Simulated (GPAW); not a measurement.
**ZnSe (Stilleite): changed settings of a GW run in GPAW**

What do changed inputs do to GW on ZnSe (Stilleite)?

Calculated with GPAW 26.7.0; LDA and many-body steps on it, plane waves.

## Step 1: Starting point

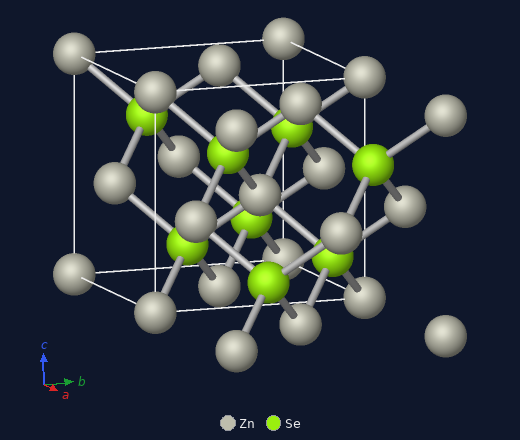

Start, viewed slightly off an axis; zinc light grey, selenium green. 2×1×1 cells are drawn. This picture shows the conventional cell, with its axes. Bonds to atoms that aren't drawn are left out. Some periodic images of atoms are drawn too.

As a file:

```xyz
2
Lattice="0.0000 2.8338 2.8338 2.8338 0.0000 2.8338 2.8338 2.8338 0.0000" Properties=species:S:1:pos:R:3 pbc="T T T"
Zn    0.0000    0.0000    0.0000
Se    1.4169    1.4169    1.4169
```

The cell and positions come from the Crystallography Open Database and are kept as given unless a step says otherwise.

## Step 2: Base

This step: GPAW 26.7.0; G0W0 on LDA, plane waves, PAW.

Now the one-shot GW correction: screening in the RPA, then the self-energy of the levels asked for.

run.py

```python
import json
import numpy as np
from gpaw.mpi import world
from gpaw.response.g0w0 import G0W0

gw = G0W0('full.gpw',
    filename='gw',
    kpts=[0],
    bands=(7, 11),
    ecut=125,
    nbands=144,
    integrate_gamma='WS',
    ppa=True)
gw.calculate()
res = {mode: {k: v for k, v in r.items() if k != 'sigma_eskwn'}
       for mode, r in gw.all_results.items()}

if world.rank == 0:
    with open('result.json', 'w') as f:
        json.dump(res, f, default=lambda x: x.tolist())
```

Command:

```bash
$ mpirun -n 4 gpaw python run.py
```

Numbers of over 12 decimals in the logs are rounded to 6 here.

Log:

```text
Using integrator: PointIntegrator
FrequencyGridDescriptor(from 0.000+0.000j to 0.000+27.211j eV, 2 points)
Nonperiodic BCs:  [False False False]
Using integrator: PointIntegrator
FrequencyGridDescriptor(from 0.000+0.000j to 0.000+27.211j eV, 2 points)
Nonperiodic BCs:  [False False False]
  ___  _ _ _
 |   || | | |
 | | || | | |
 |__ ||_____|
 |___|

BZ k-points: Symmetries present (total): 24

  [... matrices ...]
64 k-points: 4 x 4 x 4 Monkhorst-Pack grid + [1/8,1/8,1/8]
8 k-points in the irreducible part of the Brillouin zone
       k-points in crystal coordinates                weights
   0:     0.00000000    0.00000000    0.00000000          1/64
   1:     0.25000000    0.25000000    0.00000000          6/64
   2:     0.25000000    0.25000000    0.25000000          8/64
   3:     0.50000000    0.25000000   -0.25000000          6/64
   4:     0.50000000    0.25000000    0.25000000         12/64
   5:     0.50000000    0.50000000    0.00000000          3/64
   6:     0.50000000    0.50000000    0.25000000         24/64
   7:     0.50000000    0.50000000    0.50000000          4/64

Distributing spins, k-points and bands (1 x 1 x 4) over 4 processes
Number of blocks: 1

Quasi particle states:
k-points (IBZ indices): [0]
Band range: (7, 11)
  [... matrices ...]
Computational parameters:
Plane wave cut-off: 125 eV
Number of bands: 144
Coulomb cutoff: None
Broadening: 0.1 eV

fxc modes: GW
Kernel: RPA
Using Godby-Needs plasmon-pole approximation:
  Fitting energy: i*E0, E0 = 1.000 Hartree
Summing all q:

Calculating screened Coulomb potential
No Coulomb truncation
FrequencyGridDescriptor(from 0.000+0.000j to 0.000+27.211j eV, 2 points)
Removing empty qpoint cache files...

Calculating chi0 body with:
    Ground state adapter containing:
    Number of spins: 1
    Number of kpoints: 64
    Number of irreducible kpoints: 8
    Number of completely occupied states: 9
    Number of partially occupied states: 9
    Occupied states memory: 1.8984375 M / cpu

    Linear response parametrization:
    q_c: [0.0, 0.0, 0.0]
    Number of frequency points: 2
    Planewave cutoff: 125.0
    Number of bands: 144
    Number of planewaves: 137
    Broadening (eta): 1e-06
    comm.size: 4
    kncomm.size: 4
    blockcomm.size: 1

    Memory estimate of potentially large arrays:
        chi0_wGG: 0.572784 M / cpu
Integrating chi0 body.

Symmetries of q_c:
    Direct symmetries (Uq -> q): 24
    Indirect symmetries (TUq -> q): 24
In total 48 allowed symmetries.

  [... matrices ...]
8 groups of equivalent kpoints. 87.5% reduction.

Integral kind: response function
Integrating chi0 head and wings.

Symmetries of q_c:
    Direct symmetries (Uq -> q): 24
    Indirect symmetries (TUq -> q): 24
In total 48 allowed symmetries.

  [... matrices ...]
8 groups of equivalent kpoints. 87.5% reduction.

Integral kind: response function wings

Calculating chi0 body with:
    Ground state adapter containing:
    Number of spins: 1
    Number of kpoints: 64
    Number of irreducible kpoints: 8
    Number of completely occupied states: 9
    Number of partially occupied states: 9
    Occupied states memory: 1.8984375 M / cpu

    Linear response parametrization:
[... the further q-points ...]

Results:
f:      Occupation numbers
eps:     KS-eigenvalues [eV]
vxc:     KS vxc [eV]
exx:     Exact exchange [eV]
sigma:   Self-energies [eV]
dsigma:  Self-energy derivatives
Z:       Renormalization factors
qp:      QP-energies [eV]

k-point 0 (0): (0.000, 0.000, 0.000)                GW
band       f     eps     vxc     exx   sigma  dsigma       Z      qp
                                                                   GW
   7   1.000   3.551 -19.194 -21.900   2.131  -0.276   0.784   3.100
   8   1.000   3.551 -19.194 -21.900   2.131  -0.276   0.784   3.100
   9   0.000   4.595 -14.402  -9.759  -3.606  -0.240   0.806   5.431
  10   0.000   9.268 -12.094  -6.993  -4.362  -0.249   0.800   9.860
```

It took 30 s on 4 MPI ranks of Arm Neoverse V1, shared host; peak memory 1.2 GiB; 2 min of CPU time.

This step gave:

```
G0W0 gap on the points computed              : 2.331 eV
least direct G0W0 gap on the computed points : 2.331 eV
Z at the valence top                         : 0.7839
Z at the conduction bottom                   : 0.8062
starting gap on the mesh                     : 1.045 eV
k of the valence top                         : 0, 0, 0
k of the conduction bottom                   : 0, 0, 0
```

The gap on the mesh goes from 1.04 eV to 2.33 eV, a correction of +1.29 eV.

## Step 3: Fit frequency of the plasmon pole

Edit run.py of step 2 so:

```diff
@@ -12,3 +12,4 @@
     integrate_gamma='WS',
-    ppa=True)
+    ppa=True,
+    E0=5.0)
 gw.calculate()
```

Command:

```bash
$ mpirun -n 4 gpaw python run.py
```

Log:

```text
Using integrator: PointIntegrator
FrequencyGridDescriptor(from 0.000+0.000j to 0.000+5.000j eV, 2 points)
Nonperiodic BCs:  [False False False]
Using integrator: PointIntegrator
FrequencyGridDescriptor(from 0.000+0.000j to 0.000+5.000j eV, 2 points)
Nonperiodic BCs:  [False False False]
  ___  _ _ _
 |   || | | |
 | | || | | |
 |__ ||_____|
 |___|

BZ k-points: Symmetries present (total): 24

  [... matrices ...]
64 k-points: 4 x 4 x 4 Monkhorst-Pack grid + [1/8,1/8,1/8]
8 k-points in the irreducible part of the Brillouin zone
       k-points in crystal coordinates                weights
   0:     0.00000000    0.00000000    0.00000000          1/64
   1:     0.25000000    0.25000000    0.00000000          6/64
   2:     0.25000000    0.25000000    0.25000000          8/64
[...]
6:     0.50000000    0.50000000    0.25000000         24/64
   7:     0.50000000    0.50000000    0.50000000          4/64

Distributing spins, k-points and bands (1 x 1 x 4) over 4 processes
Number of blocks: 1

Quasi particle states:
k-points (IBZ indices): [0]
Band range: (7, 11)
  [... matrices ...]
Computational parameters:
Plane wave cut-off: 125 eV
Number of bands: 144
Coulomb cutoff: None
Broadening: 0.1 eV

fxc modes: GW
Kernel: RPA
Using Godby-Needs plasmon-pole approximation:
  Fitting energy: i*E0, E0 = 0.184 Hartree
Summing all q:

Calculating screened Coulomb potential
No Coulomb truncation
FrequencyGridDescriptor(from 0.000+0.000j to 0.000+5.000j eV, 2 points)
Removing empty qpoint cache files...

Calculating chi0 body with:
    Ground state adapter containing:
    Number of spins: 1
    Number of kpoints: 64
    Number of irreducible kpoints: 8
    Number of completely occupied states: 9
    Number of partially occupied states: 9
    Occupied states memory: 1.8984375 M / cpu

    Linear response parametrization:
    q_c: [0.0, 0.0, 0.0]
    Number of frequency points: 2
    Planewave cutoff: 125.0
    Number of bands: 144
    Number of planewaves: 137
    Broadening (eta): 1e-06
    comm.size: 4
    kncomm.size: 4
    blockcomm.size: 1

    Memory estimate of potentially large arrays:
        chi0_wGG: 0.572784 M / cpu
Integrating chi0 body.

Symmetries of q_c:
    Direct symmetries (Uq -> q): 24
    Indirect symmetries (TUq -> q): 24
In total 48 allowed symmetries.

  [... matrices ...]
8 groups of equivalent kpoints. 87.5% reduction.

Integral kind: response function
Integrating chi0 head and wings.

Symmetries of q_c:
    Direct symmetries (Uq -> q): 24
    Indirect symmetries (TUq -> q): 24
In total 48 allowed symmetries.

  [... matrices ...]
8 groups of equivalent kpoints. 87.5% reduction.

Integral kind: response function wings

Calculating chi0 body with:
    Ground state adapter containing:
    Number of spins: 1
    Number of kpoints: 64
    Number of irreducible kpoints: 8
    Number of completely occupied states: 9
    Number of partially occupied states: 9
    Occupied states memory: 1.8984375 M / cpu

    Linear response parametrization:
[... the further q-points ...]

Results:
f:      Occupation numbers
eps:     KS-eigenvalues [eV]
vxc:     KS vxc [eV]
exx:     Exact exchange [eV]
sigma:   Self-energies [eV]
dsigma:  Self-energy derivatives
Z:       Renormalization factors
qp:      QP-energies [eV]

k-point 0 (0): (0.000, 0.000, 0.000)                GW
band       f     eps     vxc     exx   sigma  dsigma       Z      qp
                                                                   GW
   7   1.000   3.551 -19.194 -21.900   2.339  -0.342   0.745   3.277
   8   1.000   3.551 -19.194 -21.900   2.339  -0.342   0.745   3.277
   9   0.000   4.595 -14.402  -9.759  -3.336  -0.296   0.772   5.603
  10   0.000   9.268 -12.094  -6.993  -4.145  -0.313   0.761   9.996
```

The job ended after 29 s (4 MPI ranks; peak memory 1.2 GiB).

Numbers from this step:

- G0W0 gap on the points computed: 2.326 eV
- least direct G0W0 gap on the computed points: 2.326 eV
- Z at the valence top: 0.7452
- Z at the conduction bottom: 0.7715
- starting gap on the mesh: 1.045 eV
- k of the valence top: 0, 0, 0
- k of the conduction bottom: 0, 0, 0

Against G0W0 in GPAW (4×4×4 mesh, 144 bands, screening to 125 eV, Godby-Needs plasmon pole), the gap moves by −0.005 eV.

## Step 4: Low response cutoff

Edit run.py of step 3 so:

```diff
@@ -9,7 +9,6 @@
     bands=(7, 11),
-    ecut=125,
+    ecut=20,
     nbands=144,
     integrate_gamma='WS',
-    ppa=True,
-    E0=5.0)
+    ppa=True)
 gw.calculate()
```

Command:

```bash
$ mpirun -n 4 gpaw python run.py
```

Log:

```text
Using integrator: PointIntegrator
FrequencyGridDescriptor(from 0.000+0.000j to 0.000+27.211j eV, 2 points)
Nonperiodic BCs:  [False False False]
Using integrator: PointIntegrator
FrequencyGridDescriptor(from 0.000+0.000j to 0.000+27.211j eV, 2 points)
Nonperiodic BCs:  [False False False]
  ___  _ _ _
 |   || | | |
 | | || | | |
 |__ ||_____|
 |___|

BZ k-points: Symmetries present (total): 24

  [... matrices ...]
64 k-points: 4 x 4 x 4 Monkhorst-Pack grid + [1/8,1/8,1/8]
8 k-points in the irreducible part of the Brillouin zone
       k-points in crystal coordinates                weights
   0:     0.00000000    0.00000000    0.00000000          1/64
   1:     0.25000000    0.25000000    0.00000000          6/64
   2:     0.25000000    0.25000000    0.25000000          8/64
[...]
6:     0.50000000    0.50000000    0.25000000         24/64
   7:     0.50000000    0.50000000    0.50000000          4/64

Distributing spins, k-points and bands (1 x 1 x 4) over 4 processes
Number of blocks: 1

Quasi particle states:
k-points (IBZ indices): [0]
Band range: (7, 11)
  [... matrices ...]
Computational parameters:
Plane wave cut-off: 20 eV
Number of bands: 144
Coulomb cutoff: None
Broadening: 0.1 eV

fxc modes: GW
Kernel: RPA
Using Godby-Needs plasmon-pole approximation:
  Fitting energy: i*E0, E0 = 1.000 Hartree
Summing all q:

Calculating screened Coulomb potential
No Coulomb truncation
FrequencyGridDescriptor(from 0.000+0.000j to 0.000+27.211j eV, 2 points)
Removing empty qpoint cache files...

Calculating chi0 body with:
    Ground state adapter containing:
    Number of spins: 1
    Number of kpoints: 64
    Number of irreducible kpoints: 8
    Number of completely occupied states: 9
    Number of partially occupied states: 9
    Occupied states memory: 1.8984375 M / cpu

    Linear response parametrization:
    q_c: [0.0, 0.0, 0.0]
    Number of frequency points: 2
    Planewave cutoff: 20.0
    Number of bands: 144
    Number of planewaves: 15
    Broadening (eta): 1e-06
    comm.size: 4
    kncomm.size: 4
    blockcomm.size: 1

    Memory estimate of potentially large arrays:
        chi0_wGG: 0.00686646 M / cpu
Integrating chi0 body.

Symmetries of q_c:
    Direct symmetries (Uq -> q): 24
    Indirect symmetries (TUq -> q): 24
In total 48 allowed symmetries.

  [... matrices ...]
8 groups of equivalent kpoints. 87.5% reduction.

Integral kind: response function
Integrating chi0 head and wings.

Symmetries of q_c:
    Direct symmetries (Uq -> q): 24
    Indirect symmetries (TUq -> q): 24
In total 48 allowed symmetries.

  [... matrices ...]
8 groups of equivalent kpoints. 87.5% reduction.

Integral kind: response function wings

Calculating chi0 body with:
    Ground state adapter containing:
    Number of spins: 1
    Number of kpoints: 64
    Number of irreducible kpoints: 8
    Number of completely occupied states: 9
    Number of partially occupied states: 9
    Occupied states memory: 1.8984375 M / cpu

    Linear response parametrization:
[... the further q-points ...]

Results:
f:      Occupation numbers
eps:     KS-eigenvalues [eV]
vxc:     KS vxc [eV]
exx:     Exact exchange [eV]
sigma:   Self-energies [eV]
dsigma:  Self-energy derivatives
Z:       Renormalization factors
qp:      QP-energies [eV]

k-point 0 (0): (0.000, 0.000, 0.000)                GW
band       f     eps     vxc     exx   sigma  dsigma       Z      qp
                                                                   GW
   7   1.000   3.551 -19.194 -21.900   2.448  -0.238   0.808   3.342
   8   1.000   3.551 -19.194 -21.900   2.448  -0.238   0.808   3.342
   9   0.000   4.595 -14.402  -9.759  -3.233  -0.222   0.819   5.750
  10   0.000   9.268 -12.094  -6.993  -3.816  -0.234   0.811  10.310
```

Run time: 23 s. Hardware: 4 MPI ranks; peak memory 1.2 GiB.

Numbers from this step:

- G0W0 gap on the points computed: 2.407 eV
- least direct G0W0 gap on the computed points: 2.407 eV
- Z at the valence top: 0.8080
- Z at the conduction bottom: 0.8185
- starting gap on the mesh: 1.045 eV
- k of the valence top: 0, 0, 0
- k of the conduction bottom: 0, 0, 0

## Step 5: Wider window of levels

Edit run.py of step 4 so:

```diff
@@ -8,4 +8,4 @@
     kpts=[0],
-    bands=(7, 11),
-    ecut=20,
+    bands=(3, 13),
+    ecut=125,
     nbands=144,
```

Command:

```bash
$ mpirun -n 4 gpaw python run.py
```

Log:

```text
Using integrator: PointIntegrator
FrequencyGridDescriptor(from 0.000+0.000j to 0.000+27.211j eV, 2 points)
Nonperiodic BCs:  [False False False]
Using integrator: PointIntegrator
FrequencyGridDescriptor(from 0.000+0.000j to 0.000+27.211j eV, 2 points)
Nonperiodic BCs:  [False False False]
  ___  _ _ _
 |   || | | |
 | | || | | |
 |__ ||_____|
 |___|

BZ k-points: Symmetries present (total): 24

  [... matrices ...]
64 k-points: 4 x 4 x 4 Monkhorst-Pack grid + [1/8,1/8,1/8]
8 k-points in the irreducible part of the Brillouin zone
[...]
sigma:   Self-energies [eV]
dsigma:  Self-energy derivatives
Z:       Renormalization factors
qp:      QP-energies [eV]

k-point 0 (0): (0.000, 0.000, 0.000)                GW
band       f     eps     vxc     exx   sigma  dsigma       Z      qp
                                                                   GW
   3   1.000  -3.076 -37.318 -48.203   8.926  -0.418   0.705  -4.457
   4   1.000  -2.717 -39.708 -50.972   9.214  -0.417   0.706  -4.164
   5   1.000  -2.717 -39.708 -50.972   9.214  -0.417   0.706  -4.164
[...]
11   0.000   9.268 -12.094  -6.993  -4.362  -0.249   0.800   9.860
  12   0.000   9.268 -12.094  -6.993  -4.362  -0.249   0.800   9.860
```

Elapsed: 41 s, on 4 MPI ranks; peak memory 1.2 GiB.

This step gave:

```
G0W0 gap on the points computed              : 2.331 eV
least direct G0W0 gap on the computed points : 2.331 eV
starting gap on the mesh                     : 1.045 eV
k of the valence top                         : 0, 0, 0
k of the conduction bottom                   : 0, 0, 0
```

Against G0W0 in GPAW (4×4×4 mesh, 144 bands, screening to 125 eV, Godby-Needs plasmon pole), the gap moves by +0.000 eV.

## Step 6: Fewer bands

Edit run.py of step 5 so:

```diff
@@ -8,5 +8,5 @@
     kpts=[0],
-    bands=(3, 13),
+    bands=(7, 11),
     ecut=125,
-    nbands=144,
+    nbands=13,
     integrate_gamma='WS',
```

Command:

```bash
$ mpirun -n 4 gpaw python run.py
```

Log:

```text
Using integrator: PointIntegrator
FrequencyGridDescriptor(from 0.000+0.000j to 0.000+27.211j eV, 2 points)
Nonperiodic BCs:  [False False False]
Using integrator: PointIntegrator
FrequencyGridDescriptor(from 0.000+0.000j to 0.000+27.211j eV, 2 points)
Nonperiodic BCs:  [False False False]
  ___  _ _ _
 |   || | | |
 | | || | | |
 |__ ||_____|
 |___|

BZ k-points: Symmetries present (total): 24

  [... matrices ...]
64 k-points: 4 x 4 x 4 Monkhorst-Pack grid + [1/8,1/8,1/8]
8 k-points in the irreducible part of the Brillouin zone
       k-points in crystal coordinates                weights
   0:     0.00000000    0.00000000    0.00000000          1/64
   1:     0.25000000    0.25000000    0.00000000          6/64
   2:     0.25000000    0.25000000    0.25000000          8/64
[...]
6:     0.50000000    0.50000000    0.25000000         24/64
   7:     0.50000000    0.50000000    0.50000000          4/64

Distributing spins, k-points and bands (1 x 1 x 4) over 4 processes
Number of blocks: 1

Quasi particle states:
k-points (IBZ indices): [0]
Band range: (7, 11)
  [... matrices ...]
Computational parameters:
Plane wave cut-off: 125 eV
Number of bands: 13
Coulomb cutoff: None
Broadening: 0.1 eV

fxc modes: GW
Kernel: RPA
Using Godby-Needs plasmon-pole approximation:
  Fitting energy: i*E0, E0 = 1.000 Hartree
Summing all q:

Calculating screened Coulomb potential
No Coulomb truncation
FrequencyGridDescriptor(from 0.000+0.000j to 0.000+27.211j eV, 2 points)
Removing empty qpoint cache files...

Calculating chi0 body with:
    Ground state adapter containing:
    Number of spins: 1
    Number of kpoints: 64
    Number of irreducible kpoints: 8
    Number of completely occupied states: 9
    Number of partially occupied states: 9
    Occupied states memory: 1.8984375 M / cpu

    Linear response parametrization:
    q_c: [0.0, 0.0, 0.0]
    Number of frequency points: 2
    Planewave cutoff: 125.0
    Number of bands: 13
    Number of planewaves: 137
    Broadening (eta): 1e-06
    comm.size: 4
    kncomm.size: 4
    blockcomm.size: 1

    Memory estimate of potentially large arrays:
        chi0_wGG: 0.572784 M / cpu
Integrating chi0 body.

Symmetries of q_c:
    Direct symmetries (Uq -> q): 24
    Indirect symmetries (TUq -> q): 24
In total 48 allowed symmetries.

  [... matrices ...]
8 groups of equivalent kpoints. 87.5% reduction.

Integral kind: response function
Integrating chi0 head and wings.

Symmetries of q_c:
    Direct symmetries (Uq -> q): 24
    Indirect symmetries (TUq -> q): 24
In total 48 allowed symmetries.

  [... matrices ...]
8 groups of equivalent kpoints. 87.5% reduction.

Integral kind: response function wings

Calculating chi0 body with:
    Ground state adapter containing:
    Number of spins: 1
    Number of kpoints: 64
    Number of irreducible kpoints: 8
    Number of completely occupied states: 9
    Number of partially occupied states: 9
    Occupied states memory: 1.8984375 M / cpu

    Linear response parametrization:
[... the further q-points ...]

Results:
f:      Occupation numbers
eps:     KS-eigenvalues [eV]
vxc:     KS vxc [eV]
exx:     Exact exchange [eV]
sigma:   Self-energies [eV]
dsigma:  Self-energy derivatives
Z:       Renormalization factors
qp:      QP-energies [eV]

k-point 0 (0): (0.000, 0.000, 0.000)                GW
band       f     eps     vxc     exx   sigma  dsigma       Z      qp
                                                                   GW
   7   1.000   3.551 -19.194 -21.900   3.233  -0.259   0.794   3.969
   8   1.000   3.551 -19.194 -21.900   3.233  -0.259   0.794   3.969
   9   0.000   4.595 -14.402  -9.759  -2.004  -0.221   0.819   6.756
  10   0.000   9.268 -12.094  -6.993  -2.240  -0.214   0.823  11.624
```

Run time: 6.7 s. Hardware: 4 MPI ranks; peak memory 1.1 GiB.

This step gave:

* G0W0 gap on the points computed: 2.787 eV
* least direct G0W0 gap on the computed points: 2.787 eV
* Z at the valence top: 0.7944
* Z at the conduction bottom: 0.8188
* starting gap on the mesh: 1.045 eV
* k of the valence top: 0, 0, 0
* k of the conduction bottom: 0, 0, 0

[end of part 1 of 2]

[Paths, hosts, dates, memory and timing lines, banners, echoed tables and standing remarks are left out of the program output.]

[Logs are printed without paths, hosts, clocks, repeated set-up lines and the standing remarks that a program may print on its own settings, such as how far it seeks lower states.]

[Runs of the session that timed out or met a known fault of the program may be left out.]

[Hosts, paths, dates, database ids (printed as entryN), source tags and the programs' standing remarks are cut or masked in the printed files.]
